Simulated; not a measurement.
# Band structure of La₂O₃

La₂O₃ in the trigonal space group P3̄m1, a = 3.931 Å and c = 6.112 Å. These bands were computed with PBE+U (a plane-wave cutoff of 420 eV and 6 × 6 × 4 k-points). Dots are the computed points. Zero is the top of the valence band.

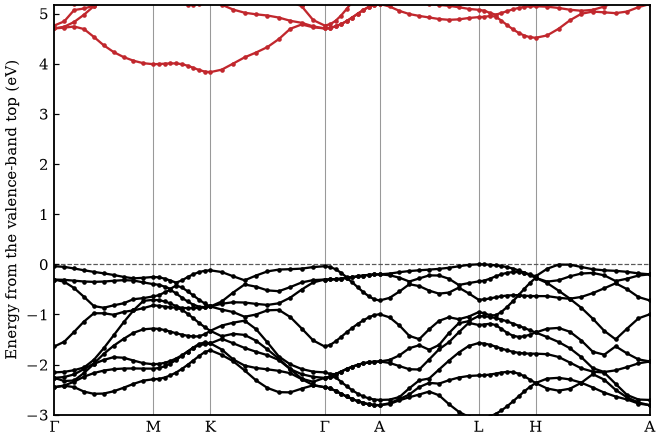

On the lines shown, the highest filled state is at L, the lowest empty one at K. The gap between them is 3.83 eV and indirect; the smallest vertical gap is 3.95 eV, at K. Another maximum, between H and A (about 20 % of the way from H), lies only 6 meV lower.

Cost of the run (SCF, bands and DOS, PBE+U, La2O3, 5 atoms, k-mesh 6×6×4, cutoff 420 eV, dense mesh 12×12×8): 14 s of wall time on 4 threads of Arm Neoverse N1, shared host.
